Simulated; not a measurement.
# Magnetic order in a calculation of Cs₂CuCl₄

Cs₂CuCl₄, orthorhombic, space group Pnma (No. 62). Collinear spins, PBEsol+U. Red arrows stand for moments up, blue ones for moments down; the arrows' direction in space is only a way to draw them. Other atoms are drawn small. Thin lines mark a cell that repeats in the calculation.

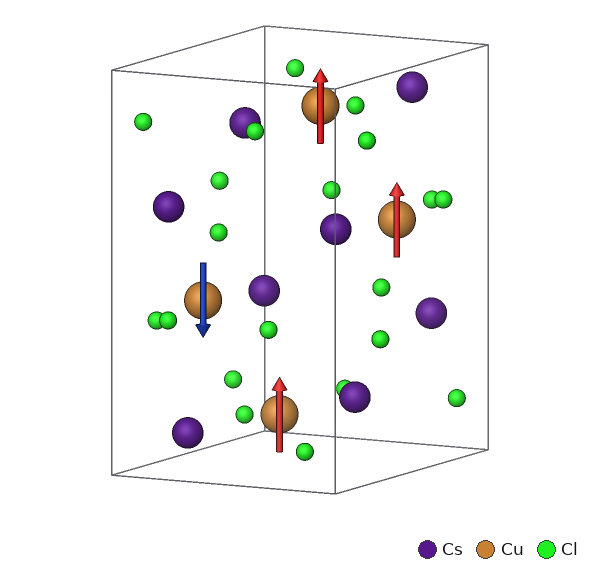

The Cu atoms carry 0.48 μB each, as the program attributes them to the atoms. The moments don't cancel: 1.99 μB remain in this cell. Whether this order is the lowest in energy takes runs of other orders to tell.

Run time: 6.9 s on 1 × NVIDIA GB200 (shared by up to 2 runs) with 32 threads of Arm Neoverse V2, shared host (SCF, PBEsol+U, spin-polarised, Cs2CuCl4, 28 atoms, k-mesh 4×4×4, cutoff 420 eV).
